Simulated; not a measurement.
# The antisite O_F in VO2F (Cc) at charge 0, part 2 of 2

One charge state (0) of a antisite in VO2F (Cc), run in a cell of 64 host atoms with 1 F taken out and 1 O put in.

Plane-wave PAW DFT, PBEsol; relaxation and single points of a defect supercell.

So far: The structure; Geometry, PBEsol.

## 3. Levels and charges at this geometry

Level of this step: plane-wave PAW DFT, PBEsol; single point of a neutral defect supercell on the structure relaxed with PBEsol.

The relaxed structure is kept and the sampling changed to a 2×2×2 shifted mesh. This run also reports how far each state near the gap is spread, and the spin density at the nuclei.

The sampling is now a 2×2×2 shifted mesh.

q0_M1.point/input.yaml reads:

```yaml
crystal:
  checkpoint: "../q0_M1.relax.run"
  host: checkpoint
basis:
  ecutwfc: 420
  xc_grid: 2
hamiltonian:
  xc: pbesol
kpoints:
  mp_grid: { grid: [2, 2, 2], shift: [0.5, 0.5, 0.5] }
magnetization:
  spin_polarized: true
  initial_magnetization: 1
  spin_locking: { lock_magnetization: hard }
scf:
  occupations: { method: fermi_dirac, width: 0.01 }
  max_iter: 100
output:
  forces: true
  eigenvalues: true
  charged_corrections:
    epsilon: [[5.36, 0.0, -1.05], [0.0, 4.78, 0.0], [-1.05, 0.0, 5.39]]
    static_epsilon: [[25.77, 0.0, -18.98], [0.0, 17.42, 0.0], [-18.98, 0.0, 27.15]]
    defect_position: [0.800796, 0.271766, 0.585877]
  eigenstates: { localisation: true }
  populations: true
  efg: {}
  band_densities: [{ bands: [v1, v1] }, { bands: [c1, c1] }]
  write_density: true
  write_potential: true
  volumetric_format: npy
checkpoint:
  read: "../q0_M1.relax.run"
  write: "../q0_M1.point.run"
  compress: false
  write_wavefunctions: false
  write_every: 100000
```

Started as:

```sh
> dft run input.yaml --threads 4 --pin off --max-ram 7536MiB --backend cpu --events-out ev --progress --plain --runs-dir out
```

Numbers of over 12 decimals in the logs are rounded to 6 here.

Output:

```text
[...]
crystal.checkpoint: the structure is that of <dir>, a `relax` run, at its step 14: its result, under pbesol at a charge of 0 e; 64 atoms read, 0 with a starting moment; crystal.structure_sha256 for this input is
[...]
Crystal: 64 atoms, lattice volume = 803.695 Å³
Basis set: ecut = 420 eV, 15709 PW (Γ), exchange–correlation on 144×144×144 points (8 copies of the dense FFT grid, shifted against one another)
Bands: 320, of which v1, the nominal top of the filled ones, is band 256 counted from 1 (255 counted from 0)
Symmetry: 1 space group operations
[...]
k-points: 4 of 8 (time reversal used)
[...]
Stability of the state it starts from, as read at its close in the collinear treatment: not read negative (Ritz values of 1 − χ₀K, real part plus size of imaginary part, from 0.97 to 0.98, by its mixing steps under no symmetry); [...]
Starting moments: Σ|m| = 1 μB on 64 of 64 sites; this step starts from the density that it was given
[...]
iter 1 solved again at ethr=3.54e-6 eV; its pass at ethr=3.10e-3 eV (dr2=1.81e-2 eV) is discarded
[...]
SCF iter  14: F=-76707.764518 eV  HF=-76707.764518 eV  |F-HF|=4.03e-9  |Δ(HF+E_count)|=   1.25e-8  Δρ=7.82e-7 (↑5.69e-7 ↓7.82e-7)  dr2=1.58e-8  dr2_m=6.52e-10  M=1.000 μB ∫|m|=1.482 μB  ethr=4.30e-12  ⟨swp⟩=6.6  Hψ=11398  notcnv=0
SCF 1 converged in 14 iterations: F = -76707.764518 eV  dr2 = 1.58e-8
[...]
SCF converged after 14 iterations
[...]
Magnetization: 1.0000 μB (256.0000 up, 255.0000 down)
Absolute magnetization: 1.4828 μB (∫|ρ↑−ρ↓|, with the PAW one-centre terms)
[...]
Per-site moments (μB) at R_I (Å): [(-0.00715124, 0.663498), (-0.000591367, 0.663686), (0.0060983, 0.663498), [... 61 left out ...]
Free energy (F): -76707.764518 eV
[...]
Internal energy: -76707.764518 eV  (E = F + TS)
E sigma→0 (E₀):  -76707.764518 eV
Entropy (-TS):   -0.000000 eV (-0.000 meV/atom)
Fermi energy:    3.866365 (↑ 4.598846, ↓ 3.864566) eV
[...]
--- Forces (eV/Å), atoms counted from 1 ---
  atom   1  V     -0.09833660     0.02182686     0.08457640
  atom   2  V     -0.11421623     0.00470238     0.00952327
  [... 10 atoms left out ...]
  atom  13  O      0.08208193    -0.00114449     0.01885527
  [... 16 atoms left out ...]
  atom  30  O      0.06820131     0.03739906    -0.02727324
  [... 2 atoms left out ...]
  atom  33  V     -0.17836233     0.05766020     0.07943450
  [... 5 atoms left out ...]
  atom  39  F      0.03133818     0.00604216    -0.01829426
  [... 2 atoms left out ...]
  atom  42  V     -0.17867637    -0.17964446    -0.11058058
  [... 2 atoms left out ...]
  atom  45  O      0.04236680     0.04849339     0.02272644
  atom  46  O      0.03955393    -0.03184159    -0.01050576
  atom  47  F      0.01935963     0.00075065     0.00934223
  atom  48  O      0.08254952     0.02859541    -0.00203611
  [... 10 atoms left out ...]
  atom  59  O      0.11265089     0.01461991     0.05864405
  [... 5 atoms left out ...]
  max |Σ_I F_I| component: 8.98e-5 eV/Å
--- PAW observables at the nuclei: V_zz in 10²¹ V/m², potentials from the cell's mean, atoms counted from 1 ---
  [... 24 lines on atoms farther from the defect left out ...]
  atom  13  O  V_zz =    +3.111047   η = 0.7871   by run symmetry: allowed
            electrostatic potential = -618.946508 V   contact ρ = 2147.289514 e/Å³   contact ρ_s (e/Å³): all electrons +0.024384, valence +0.075644
  [... 32 lines on atoms farther from the defect left out ...]
  atom  30  O  V_zz =    +3.691037   η = 0.8387   by run symmetry: allowed
[...]
atom  33  V  V_zz =    -4.657012   η = 0.8135   by run symmetry: allowed
[...]
atom  39  F  V_zz =   +12.159091   η = 0.1782   by run symmetry: allowed
[...]
atom  42  V  V_zz =    +4.339485   η = 0.0568   by run symmetry: allowed
[...]
atom  45  O  V_zz =    +7.793221   η = 0.4665   by run symmetry: allowed
[...]
atom  46  O  V_zz =    -4.876607   η = 0.3241   by run symmetry: allowed
[...]
atom  47  F  V_zz =   +11.781201   η = 0.2361   by run symmetry: allowed
[...]
atom  48  O  V_zz =    +8.062377   η = 0.8684   by run symmetry: allowed
[...]
atom  59  O  V_zz =    -1.147869   η = 0.6976   by run symmetry: allowed
[...]
--- Band table (eV; the first three rows and the last of 8) ---
[...]
[... further k-points left out ...]
--- Löwdin populations: 64 sites ---
  site symbol       q [e]    m [muB]
     0      V     11.5868    -0.0147
     1      V     11.5857    -0.0010
  [... 10 atoms left out ...]
    12      O      6.4132     0.0298
  [... 16 atoms left out ...]
    29      O      6.4590     0.0001
  [... 2 atoms left out ...]
    32      V     11.6024    -0.0439
  [... 5 atoms left out ...]
    38      F      7.4575     0.0008
  [... 2 atoms left out ...]
    41      V     11.6274    -0.1353
  [... 2 atoms left out ...]
    44      O      6.3959     0.3568
    45      O      6.4468     0.0025
    46      F      7.4504     0.0002
    47      O      6.4460     0.4448
  [... 10 atoms left out ...]
    58      O      6.4207     0.0487
  [... 5 atoms left out ...]
  spilling = 0.003033 (of n_electrons = 511.000000)
--- Band densities, each state counted as filled ---
  window                                       electrons  max residual (eV)  cut levels
  bands: [v1, v1]                    1.000000 + 1.000000             5.8e-5           0
  bands: [c1, c1]                    1.000000 + 1.000000             2.6e-5           0
```

Run time: 4.9 min. Hardware: 4 threads of Arm Neoverse V1, shared host; peak memory 5.1 GiB.

In the SCF lines HF is the Harris–Foulkes energy and dr2 the Hartree energy of the density residual, in eV; the loop may stop once dr2 is under the threshold and the program's other checks hold. Hψ counts applications of the Hamiltonian.

Under PBEsol at a 2×2×2 shifted mesh the largest force component on this structure is 0.18 eV/Å, so it isn't at rest in these settings.

States next to the filling edge at the first k-point, on the run's own zero (eigenstates.tsv). The participation number counts the atoms that a state is spread over, of 64; bands count from 0.

```
spin  band  energy (eV)  occupation  participation  largest share on  share
down   249        3.385        1.00           22.7               O38   0.11
down   250        3.424        1.00           32.6                O4   0.06
down   251        3.441        1.00           29.0               O36   0.06
down   252        3.473        1.00           27.6               O28   0.07
down   253        3.545        1.00           24.9               O48   0.08
down   254        3.598        1.00           19.0               O30   0.13
down   255        3.996        0.00            4.5               O48   0.37
down   256        5.481        0.00           12.7               V57   0.13
down   257        5.551        0.00           12.2                V1   0.14
down   258        5.621        0.00            9.2               V33   0.20
down   259        5.800        0.00            9.4               V34   0.19
  up   250        3.372        1.00           30.9               O14   0.06
  up   251        3.395        1.00           27.7               O22   0.08
  up   252        3.411        1.00           26.5               O46   0.09
  up   253        3.436        1.00           30.3               O48   0.06
  up   254        3.493        1.00           31.3               O30   0.06
  up   255        3.550        1.00           30.7               O36   0.07
  up   256        5.482        0.00           12.7               V57   0.13
  up   257        5.553        0.00           12.2                V1   0.13
  up   258        5.627        0.00            8.9               V33   0.20
  up   259        5.803        0.00            9.0               V34   0.20
  up   260        6.133        0.00           20.2               V57   0.13
```

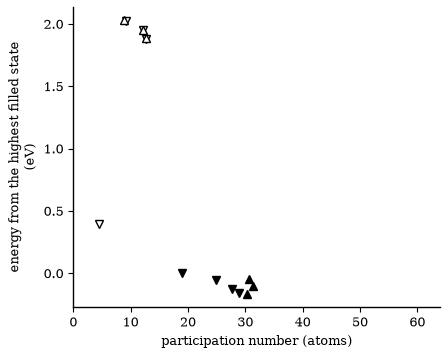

States next to the filling edge at the first k-point: energy against spread. Filled marks are occupied, open marks empty; triangles up and down are the spins.

Under PBEsol at the first k-point of a 2×2×2 shifted mesh, the highest filled state is spin down, spread over 19 of 64 atoms, and the lowest empty one, 0.40 eV above it, is spin down, spread over 5 of 64 atoms.

Löwdin populations of the atoms near the centre, and their excess over far atoms of the same element, which can also hold differences between inequivalent host sites (the log counts sites from 0):

```
atom  distance from the centre (Å)  electrons  excess
 O48                          0.25      6.446   0.017
 V42                          1.77     11.627   0.039
 V33                          2.05     11.602   0.014
 O59                          2.50      6.421  -0.008
 O13                          2.52      6.413  -0.015
 F39                          2.58      7.457   0.004
 O30                          2.63      6.459   0.031
 O46                          2.64      6.447   0.018
```

The largest moments in the atoms' spheres: O48 0.35, O45 0.27, V42 -0.08, O35 0.08, O44 0.05, O52 0.04 μB.

Isotropic hyperfine couplings from the contact spin densities (Fermi contact term with core polarisation, no dipolar part), the largest:

```
atom  isotope  distance from the centre (Å)  contact spin density (e/Å³)  A (MHz)
 O48      17O                          0.25                        0.166    -14.9
 V42      51V                          1.77                      -0.0737    -12.9
 O45      17O                          2.70                        0.128    -11.5
 F16      19F                          5.16                       0.0171     10.7
 V33      51V                          2.05                      -0.0412     -7.2
 O52      17O                          4.10                       0.0675     -6.1
 O35      17O                          2.80                       0.0553     -5.0
 F47      19F                          2.70                     -0.00792     -4.9
  V1      51V                          4.59                      -0.0186     -3.3
 O44      17O                          3.67                       0.0337     -3.0
```

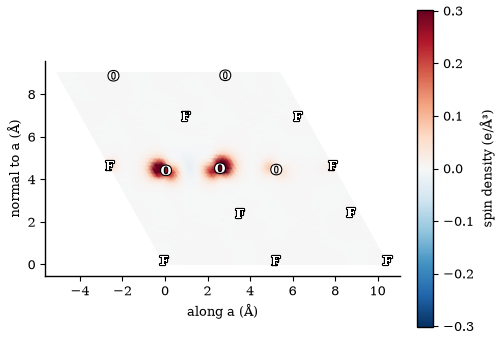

Spin density in the ac plane at fractional y = 0.272, through the centre, with atoms of O and F within 0.45 Å of it.

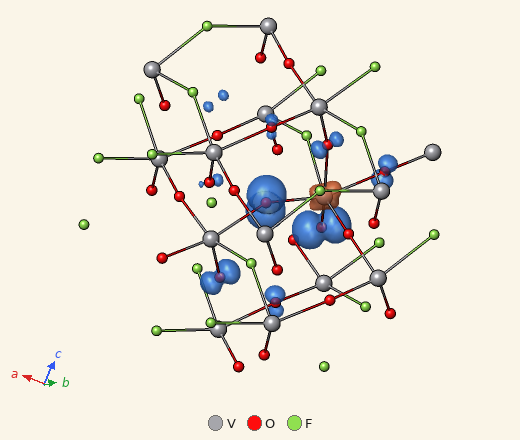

Surfaces of spin density = ±0.066 e/Å³, which hold about 50 % of the integral of its size. The two colours are the two signs. Atoms within 5.5 Å of the centre are drawn. Bonds to atoms that aren't drawn are left out.

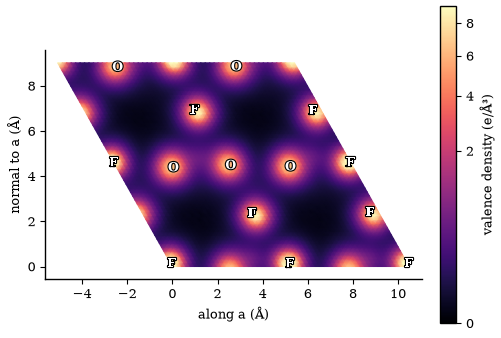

Valence density in the ac plane at fractional y = 0.272, through the centre, with atoms of O and F within 0.45 Å of it. It is the smooth field of the valence electrons, not physical close to the nuclei. The colour scale is stretched toward low values.

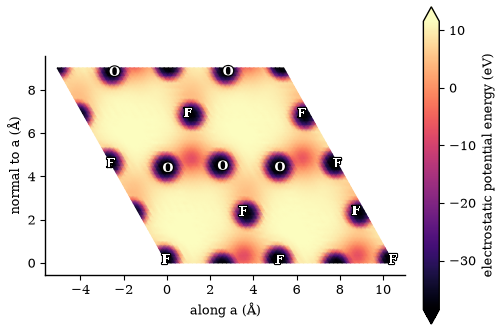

Electrostatic potential energy in the ac plane at fractional y = 0.272, through the centre, with atoms of O and F within 0.45 Å of it. With pseudopotentials it is smooth inside the atoms' cores, unlike the true potential.

From the caveats of place-levels on the PBEsol run of this state at a 2×2×2 shifted mesh, each cut to its opening words:

- charge 0 (1 μB): its alignment with the host at atomic sites is doubtful: the mean over the far sites moves by -0.0508 eV from their farther parts to their nearer, more than [...]
- charge 0 (1 μB): its sublattices stand up to 0.0739 Å off the host's, which by the two runs' forces adds about +0.02 eV to its energy against the host's, and moves the band [...]
- charge 0 (1 μB): its displacements don't fall off away from the defect: farther atoms stand 0.1 Å off the host's places

## 4. Summary of results

- charge: 0
- total moment: 1.00 μB, locked in the input
- energy gained in the first finished relaxation of this state as set up: 1.90 eV, from the randomly displaced start
- largest displacement from the ideal sites: 0.25 Å
- neighbours of O48: V 1.75, V 2.00, O 2.52, O 2.57, F 2.61, O 2.62, O 2.65 Å
- move of O48 off its site: 0.25 Å
- highest filled state at the first k-point: spin down, spread over 19 of 64 atoms
- lowest empty state at the first k-point: 0.40 eV above it, spin down, spread over 5 of 64 atoms
- largest moment in an atom's sphere: 0.35 μB on O48

At charge 0 the cell relaxes by 1.90 eV from its start (a figure that depends in part on that start) in its first finished relaxation; after the last one (PBEsol) atoms stand up to 0.25 Å from the ideal sites; at the first k-point the highest filled state is spread over 19 of 64 atoms and the lowest empty one lies 0.40 eV above it. place-levels (PBEsol) holds charge 0 at 1 μB, and puts (0/−1) at 0.09 eV above the valence top, with a gap of 1.58 eV. The energy fell by 1.897 eV from the randomly displaced start; against the sites as typed, O48 ends farthest off, by 0.25 Å, once the mean shift is taken out. Limits: PBEsol makes the gap too small and tends to spread out bound carriers; force components of up to 0.18 eV/Å remain in a run at the final settings.

[Logs are printed without paths, hosts, clocks, repeated set-up lines and the standing remarks that a program may print on its own settings, such as how far it seeks lower states.]

[Hosts, paths, dates, database ids (printed as entryN), source tags and the programs' standing remarks are cut or masked in the printed files.]

[A defect's name tells the site on which it was built; relaxed atoms can leave that site.]

[For some hosts the program warned that the k-mesh of the response run may be too coarse for force constants and the static dielectric constant; such warnings are not shown here.]
